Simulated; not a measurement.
**Run report: RbVF3, single-point calculation**

- system: RbVF3 (5 atoms in the cell)
- method: DFT LDA+U, scalar-relativistic, plane waves, PAW, Ueff = 3.25 eV on V d, spin-polarised

The structure derives from an entry of the Crystallography Open Database. Figures and captions count atoms from 1; the log counts them from 0 in places.

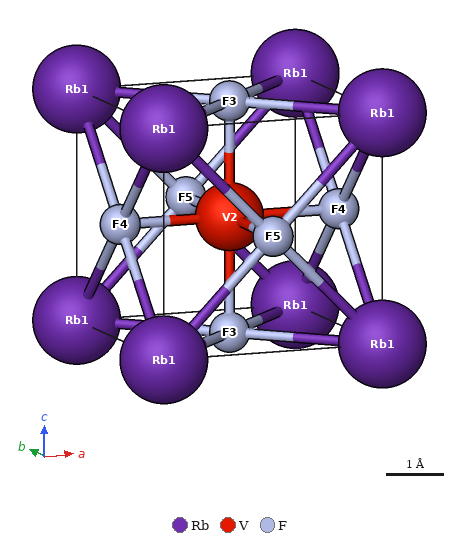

The structure as given in the input (ball-and-stick view of the cell of the calculation, seen slightly off an axis; atoms are numbered from 1 in the order of the input).

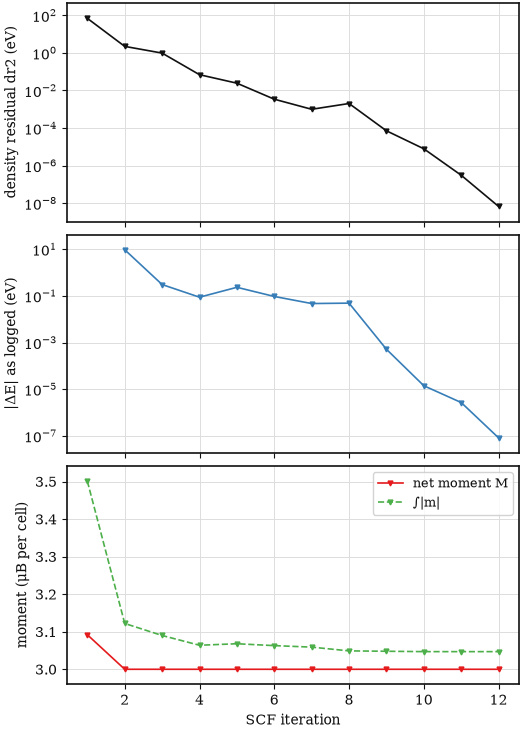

Convergence of the self-consistent field: density residual dr2, size of the energy change and magnetic moment against the SCF iteration. The residual comes down, with one marked jump up, by a factor of about 2, at step 8. The net moment stays at 3.0 μB per cell.

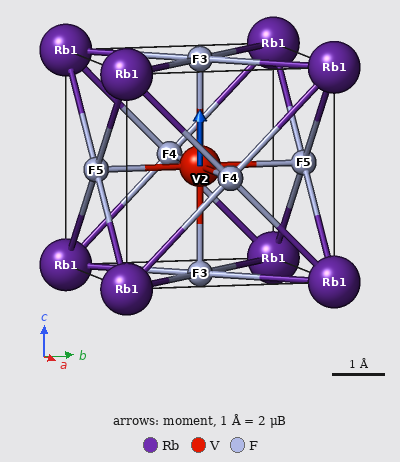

Magnetic moments of the sites as blue arrows (ball-and-stick view of the cell of the calculation, seen slightly off an axis; atoms are numbered from 1 in the order of the input); small moments hardly show. The run is collinear, so the axis drawn is arbitrary. Site moments: V2 (2.25 μB). They are counted near the atoms and needn't add up to the moment of the cell.

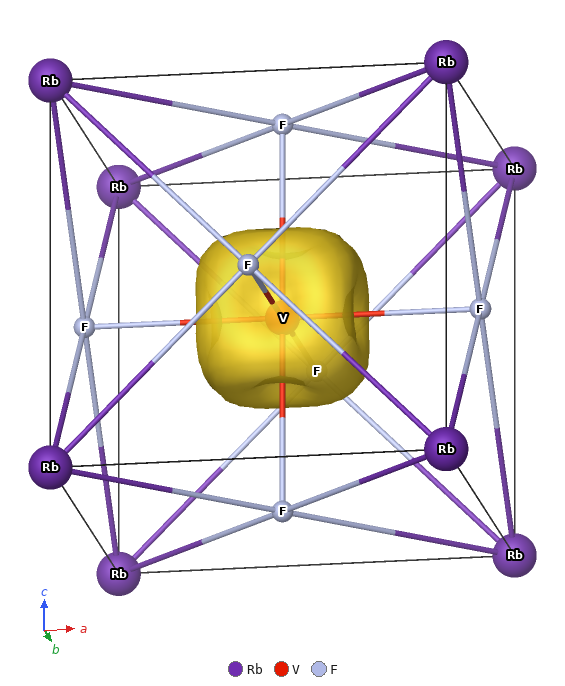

Isosurface of the magnetisation density (up minus down) at +0.15 e/Å³ (yellow), seen at an oblique angle. Sticks mark near contacts. The outline is the cell set on symmetry axes. The cell of the calculation (5 atoms) carries 3.0 μB net. Core electrons are frozen (PAW), so the fields are smoothed inside the atomic spheres.

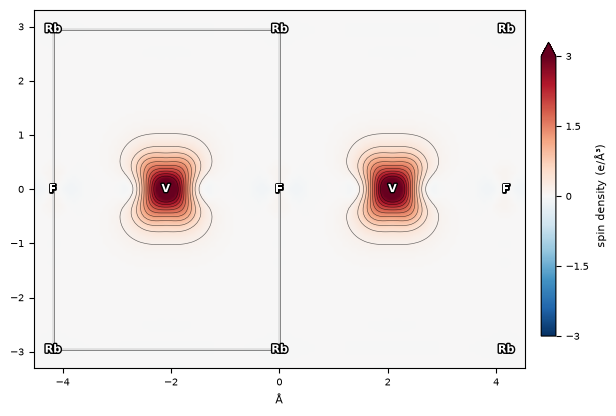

Spin density on the (11̄0) plane of the conventional cell. The cell of the calculation (5 atoms) carries 3.0 μB net.

These pictures come from the run below.

## Input
```yaml
crystal:
  lattice:
    - [4.182, 0.0, 0.0]
    - [0.0, 4.182, 0.0]
    - [0.0, 0.0, 4.182]
  atoms:
    - { symbol: Rb, position: [0.0, 0.0, 0.0] }
    - { symbol: V, position: [0.5, 0.5, 0.5], spin: 2.26 }
    - { symbol: F, position: [0.5, 0.5, 0.0], spin: 0.02 }
    - { symbol: F, position: [0.0, 0.5, 0.5], spin: 0.02 }
    - { symbol: F, position: [0.5, 0.0, 0.5], spin: 0.02 }
magnetization:
  spin_polarized: true
basis:
  ecutwfc: 420
  fft_grid_basis: typed
kpoints:
  mp_grid: { grid: [6, 6, 6] }
hamiltonian:
  xc: lda
  hubbard: { sites: [{ species: V, l: d, u_eff: 3.25 }] }
  pseudopotentials: { kind: paw }
scf:
  occupations: { method: gaussian, width: 0.05 }
output:
  forces: true
  stress: true
  eigenvalues: true
  bader: true
  write_density: true
  volumetric_format: npy
  populations: true
```

Command:
```bash
dft run input.yaml --threads 2 --pin off --max-ram 4096MiB --backend cpu --events-out ev --progress --plain --runs-dir out
```

## Output
```
Rb: projections on atomic orbitals take those of the free atom [Ar 3d10] 4s2 4p6 5s1, of charge +0.00 (hamiltonian.pseudopotentials.projection_atoms); the dataset's partial waves leave at most 2.5e-6 of an orbital's norm unspanned inside its sphere
V: projections on atomic orbitals take those of the free atom [Ne] 3s2 3p6 3d3 4s2, of charge +0.00 (hamiltonian.pseudopotentials.projection_atoms); the dataset's partial waves leave at most 5.8e-7 of an orbital's norm unspanned inside its sphere
F: projections on atomic orbitals take those of the free atom [He] 2s2 2p5, of charge +0.00 (hamiltonian.pseudopotentials.projection_atoms); the dataset's partial waves leave at most 1.6e-8 of an orbital's norm unspanned inside its sphere
Engine: dft, aarch64-unknown-linux-gnu
Pseudopotentials: kind: paw
Pseudopotential: Rb, paw, valence charge 9, recommended cutoff 420 eV (normal), Rb.paw
Pseudopotential: V, paw, valence charge 13, recommended cutoff 420 eV (normal), V.paw
Pseudopotential: F, paw, valence charge 7, recommended cutoff 420 eV (normal), F.paw
Functional definition: SPW92
  exchange = slater_x
  correlation = pw_c
Crystal: 5 atoms, lattice volume = 73.140 Å³
Basis set: ecut = 420 eV, 1365 PW (Γ)
Bands: 28, of which v1, the nominal top of the filled ones, is band 22 counted from 1 (21 counted from 0)
Symmetry: 48 space group operations
Space group: Pm-3m (ITA 221), of the structure as read, at distance tolerance 4.2e-5 Å
Magnetic group: BNS 221.92 (UNI 1594), of the structure as read, at distance tolerance 4.2e-5 Å
k-points: 20 of 216
Non-local potential: Rb, projectors of the file, l = 0: 3, l = 1: 2, l = 2: 2
Non-local potential: V, projectors of the file, l = 0: 3, l = 1: 2, l = 2: 3, l = 3: 1
Non-local potential: F, projectors of the file, l = 0: 2, l = 1: 2, l = 2: 1
PAW form: soft (Blöchl's): semilocal exchange-correlation on the pseudo side does not see the compensation charge
PAW frozen core: Rb, regenerated for the run's functional, and the local potential with it (the file was generated under x = pbe(κ = 0.804, μ = 0.2195149727645171), c = pbe(β = 0.06672455060314922))
PAW frozen core: V, regenerated for the run's functional, and the local potential with it (the file was generated under x = pbe(κ = 0.804, μ = 0.2195149727645171), c = pbe(β = 0.06672455060314922))
PAW frozen core: F, regenerated for the run's functional, and the local potential with it (the file was generated under x = pbe(κ = 0.804, μ = 0.2195149727645171), c = pbe(β = 0.06672455060314922))
PAW one-centre angular grid: Rb, 110 points (default); XC on 64 Gauss nodes
PAW one-centre angular grid: V, 590 points (default); XC on 64 Gauss nodes
PAW one-centre angular grid: F, 110 points (default); XC on 64 Gauss nodes
Initial density: superposition of atomic densities (chi_scale 0.1, normalization cell, long waves kept (reshape's long-wave potential 0.00 eV rms))
Starting moments: Σ|m| = 2.32 μB on 4 of 5 sites
Initial wavefunctions: pseudopotential atomic-orbital guess
Functional: x = slater, c = lda
SCF iter   1: F=—  HF=-8424.616645 eV  |F-HF|=—  |Δ(HF+E_count)|=         —  Δρ=1.89e-1 (↑1.89e-1 ↓1.26e-1)  dr2=6.94e1  dr2_m=1.31e0  M=3.092 μB ∫|m|=3.501 μB  β_m=0.30  ethr=3.10e-3  ⟨swp⟩=6.3  Hψ=4791  notcnv=0
preconditioner: auto → Kerker (q_TF=auto, 2.497 Å⁻¹)  [metal: Δε(μ)=0.007 eV  Ē_g=11.245 eV  σ=0.050 eV  W_gap=0.08  n_scr=18 (ndim 8)  ℏωp=24.9 eV  f_vac=0.000  D(μ)=5.87/eV (n_scr^D=80)]
spin=Collinear: Kerker preconditioning applied to the charge; magnetization (m = ρ↑ − ρ↓) channel mixes plain (no charge-response kernel on spin).
SCF iter   2: F=—  HF=-8415.249234 eV  |F-HF|=—  |Δ(HF+E_count)|=    9.37e0  Δρ=4.49e-2 (↑4.49e-2 ↓1.93e-2)  dr2=2.23e0  dr2_m=3.10e-1  M=3.000 μB ∫|m|=3.122 μB  β_m=0.30  ethr=3.10e-3  ⟨swp⟩=3.9  Hψ=2889  notcnv=0  defer=62
preconditioner: auto → Resta (q_TF=auto, 2.497 Å⁻¹)  ε∞=4.3  [insulator: Δε(μ)=0.078 eV  Ē_g=13.651 eV  σ=0.050 eV  W_gap=0.73  n_scr=18 (ndim 8)  ℏωp=24.9 eV  f_vac=0.000  D(μ)=0.70/eV (n_scr^D=0)  ε∞_Penn≈4.3]
spin=Collinear: Resta preconditioning applied to the charge; magnetization (m = ρ↑ − ρ↓) channel mixes plain (no charge-response kernel on spin).
SCF iter   3: F=—  HF=-8415.551866 eV  |F-HF|=—  |Δ(HF+E_count)|=   3.03e-1  Δρ=3.12e-2 (↑3.12e-2 ↓1.38e-2)  dr2=9.79e-1  dr2_m=1.53e-1  M=3.000 μB ∫|m|=3.090 μB  β_m=0.30  ethr=3.10e-3  ⟨swp⟩=2.5  Hψ=1567  notcnv=0  defer=67
SCF iter   4: F=—  HF=-8415.639012 eV  |F-HF|=—  |Δ(HF+E_count)|=   8.71e-2  Δρ=1.19e-2 (↑1.16e-2 ↓1.19e-2)  dr2=6.94e-2  dr2_m=6.63e-2  M=3.000 μB ∫|m|=3.064 μB  β_m=1.00  ethr=2.28e-3  ⟨swp⟩=3.2  Hψ=2339  notcnv=0  defer=73
SCF iter   5: F=—  HF=-8415.870279 eV  |F-HF|=—  |Δ(HF+E_count)|=   2.31e-1  Δρ=3.81e-3 (↑3.81e-3 ↓3.32e-3)  dr2=2.45e-2  dr2_m=4.76e-4  M=3.000 μB ∫|m|=3.068 μB  β_m=0.30  ethr=1.61e-4  ⟨swp⟩=2.7  Hψ=2382  notcnv=0  defer=68
SCF iter   6: F=—  HF=-8415.963977 eV  |F-HF|=—  |Δ(HF+E_count)|=   9.37e-2  Δρ=1.52e-3 (↑1.52e-3 ↓1.52e-3)  dr2=3.44e-3  dr2_m=1.95e-4  M=3.000 μB ∫|m|=3.063 μB  β_m=0.30  ethr=5.70e-5  ⟨swp⟩=2.5  Hψ=2024  notcnv=0  defer=68
Mixer restart at iter 6: flushing history
spin-set hold released at iteration 6 (site moments contracting): the magnetisation degrees of freedom join the quasi-Newton model from the next iteration; the mixer history was flushed
SCF iter   7: F=—  HF=-8416.010529 eV  |F-HF|=—  |Δ(HF+E_count)|=   4.66e-2  Δρ=7.65e-4 (↑6.67e-4 ↓7.65e-4)  dr2=1.00e-3  dr2_m=1.36e-4  M=3.000 μB ∫|m|=3.059 μB  β_m=0.65  ethr=7.99e-6  ⟨swp⟩=2.3  Hψ=1679  notcnv=0  defer=68
SCF iter   8: F=—  HF=-8416.059016 eV  |F-HF|=—  |Δ(HF+E_count)|=   4.85e-2  Δρ=1.27e-3 (↑1.05e-3 ↓1.27e-3)  dr2=2.03e-3  dr2_m=4.59e-5  M=3.000 μB ∫|m|=3.049 μB  β_m=0.56  ethr=2.33e-6  ⟨swp⟩=2.4  Hψ=2076  notcnv=0  defer=68
SCF iter   9: F=—  HF=-8416.058502 eV  |F-HF|=—  |Δ(HF+E_count)|=   5.14e-4  Δρ=2.46e-4 (↑2.46e-4 ↓1.84e-4)  dr2=7.16e-5  dr2_m=2.05e-5  M=3.000 μB ∫|m|=3.048 μB  β_m=0.78  ethr=2.33e-6  ⟨swp⟩=2.0  Hψ=1912  notcnv=0  defer=68
SCF iter  10: F=—  HF=-8416.058488 eV  |F-HF|=—  |Δ(HF+E_count)|=   1.41e-5  Δρ=5.23e-5 (↑5.19e-5 ↓5.23e-5)  dr2=7.89e-6  dr2_m=8.15e-7  M=3.000 μB ∫|m|=3.047 μB  β_m=0.89  ethr=1.67e-7  ⟨swp⟩=2.6  Hψ=1614  notcnv=0  defer=68
SCF iter  11: F=—  HF=-8416.058485 eV  |F-HF|=—  |Δ(HF+E_count)|=   2.69e-6  Δρ=1.01e-5 (↑1.01e-5 ↓7.42e-6)  dr2=3.08e-7  dr2_m=1.35e-8  M=3.000 μB ∫|m|=3.047 μB  β_m=0.94  ethr=1.83e-8  ⟨swp⟩=2.3  Hψ=1597  notcnv=0  defer=68
SCF iter  12: F=-8416.058485 eV  HF=-8416.058485 eV  |F-HF|=1.66e-9  |Δ(HF+E_count)|=   8.26e-8  Δρ=2.69e-6 (↑1.15e-6 ↓2.69e-6)  dr2=6.72e-9  dr2_m=1.08e-9  M=3.000 μB ∫|m|=3.047 μB  ethr=2.33e-10  ⟨swp⟩=11.2  Hψ=4989  notcnv=0
SCF 1 converged in 12 iterations: F = -8416.058485 eV  dr2 = 6.72e-9
  greatest PAW one-centre occupation: 0.999 electrons in one spin orbital (limit 2), on the V atom at site 1 (counted from 0), in its partial waves of l = 0
SCF converged after 12 iterations
Magnetization: 3.0000 μB (23.0000 up, 20.0000 down)
Absolute magnetization: 3.0503 μB (∫|ρ↑−ρ↓|, with the PAW one-centre terms)
Spin contamination: 0.0037 ħ² per cell (⟨S²⟩ above its minimum at these occupations)
Per-site moments (μB) at R_I (Å): [(0.0032395630427017492, 1.2198122305553836), (2.2458922057712343, 0.8625375000000001), (0.02172967336104262, 0.8625375000000001), (0.021729673361042687, 0.8625375000000001), (0.021729673361042447, 0.8625375000000001)]
Free energy (F): -8416.058485 eV
Harris-Foulkes:  -8416.058485 eV  (|F-HF|=1.66e-9)
Internal energy: -8416.058485 eV  (E = F + TS)
E sigma→0 (E₀):  -8416.058485 eV
Fermi energy:    8.734670 eV
--- Per-component energies (eV) ---
  E_band       = -377.951562
  E_kinetic    = 1142.763931
  E_local      = -3684.902278  (includes V_loc(G=0)·N_el)
  E_nonlocal   = 371.217477
  E_hartree    = 1421.927749
  E_xc         = -490.426660
  E_vxc        = -601.684521  (∫ρ·V_xc dr)
  E_hubbard    = 0.794350  (on-site DFT+U / exact-exchange correction)
  E_vhub       = -4.123839  (the Hubbard potential's part of the band-sum identity)
  E_paw        = -4151.968188  (= ΣΔE_a)
  E_vpaw       = -445.083434  (= ΣTr[D̂ρ^β])
  E_aug_tail   = 0.006111  (compensation charges beyond the density's cutoff)
  E_ewald      = -3026.428141
  E_core_change = 0.957164  (= ΣΔE_core)
  E_smearing   = -0.000000  (= −TS)
  E_closure    = 0.000000  (closes the sum)
  Σ components = -8416.058485   (vs F -8416.058485, Δ=0.00e0)
--- Forces (eV/Å), atoms counted from 1 ---
  atom   1  Rb    -0.00000000     0.00000000    -0.00000000
  atom   2  V      0.00000000     0.00000000     0.00000000
  atom   3  F     -0.00000000    -0.00000000     0.00000000
  atom   4  F      0.00000000    -0.00000000     0.00000000
  atom   5  F     -0.00000000    -0.00000000    -0.00000000
  max |Σ_I F_I| component: 9.66e-29 eV/Å
--- Stress (GPa, compression-positive) ---
       -4.271386      -0.000000       0.000000
       -0.000000      -4.271386       0.000000
        0.000000       0.000000      -4.271386
  P = ⅓ Tr σ = -4.2714 GPa (-42.714 kbar)
--- Band table (eV; the first three rows and the last of 40) ---
  k-point 0 ↑: bands = ["-55.9924", "-30.2178", "-30.2178", "-30.2178", "-18.8520", "-16.1856", "-15.8157", "-15.8157", "-2.9895", "-2.9895", "-2.9895", "1.3449", "1.3449", "1.3449", "2.5581", "2.5581", "2.5581", "2.8648", "2.8648", "2.8648", "6.1818", "6.1818", "6.1818", "9.9013", "10.3799", "10.3799", "12.7000", "12.7000"]
  k-point 1 ↑: bands = ["-55.9923", "-30.2239", "-30.2177", "-30.2177", "-18.8352", "-16.1711", "-15.8170", "-15.8147", "-2.9898", "-2.9645", "-2.9645", "1.1797", "1.3386", "1.3386", "2.4380", "2.4380", "2.5017", "2.5904", "2.7847", "2.7847", "6.1953", "6.4129", "6.4129", "10.3181", "10.3889", "10.7271", "12.9251", "13.0540"]
  k-point 2 ↑: bands = ["-55.9921", "-30.2362", "-30.2174", "-30.2174", "-18.8010", "-16.1528", "-15.8126", "-15.8101", "-2.9889", "-2.9127", "-2.9127", "0.8555", "1.3209", "1.3209", "2.1298", "2.2102", "2.2102", "2.3957", "2.6603", "2.6603", "6.2226", "6.8405", "6.8405", "10.4046", "10.8594", "11.7694", "13.4113", "13.7468"]
  k-point 19 ↓: bands = ["-53.4100", "-27.7413", "-27.7413", "-27.7413", "-18.7224", "-15.7469", "-15.7469", "-15.7469", "-3.3195", "-3.3195", "-3.3195", "0.0854", "1.3388", "1.3388", "2.0592", "2.0592", "2.0592", "3.1640", "3.1640", "3.1640", "12.8138", "12.8138", "12.8138", "13.2234", "13.2234", "13.2234", "13.9255", "13.9255"]
Occupation matrices written to [file]
--- Löwdin populations: 5 sites ---
  site symbol       q [e]    m [muB]
     0     Rb      8.1561     0.0050
     1      V     11.8328     2.9294
     2      F      7.6168     0.0160
     3      F      7.6168     0.0160
     4      F      7.6168     0.0160
  spilling = 0.003736 (of n_electrons = 43.000000)
--- Bader charges: 5 sites ---
  site symbol  charge [e]  shift [e]    m [muB]
     0     Rb      0.8751     0.0000     0.0146
     1      V      1.5850     0.0024     2.7260
     2      F     -0.8200     0.0008     0.0865
     3      F     -0.8200     0.0008     0.0865
     4      F     -0.8200     0.0008     0.0865
  estimated error of the sums over rays = 3.9e-4 e
```

## Results in brief

- outcome: converged
- space group (tolerance 0.01 Å): Pm-3m (221)
- electrons treated: 43
- free energy: −8416.0585 eV
- Fermi energy: 8.735 eV
- gap on the k-point mesh: 2.33 eV
- net moment of the cell: 3.00 μB
- integrated absolute moment: 3.05 μB
- pressure: −4.27 GPa
- largest force (length of the vector): under 0.001 eV/Å
- hardware: 2 threads of Arm Neoverse N1, 98 GiB of memory available, shared host
- wall time: 30 s (CPU time 59 s)
- peak memory: 0.41 GiB
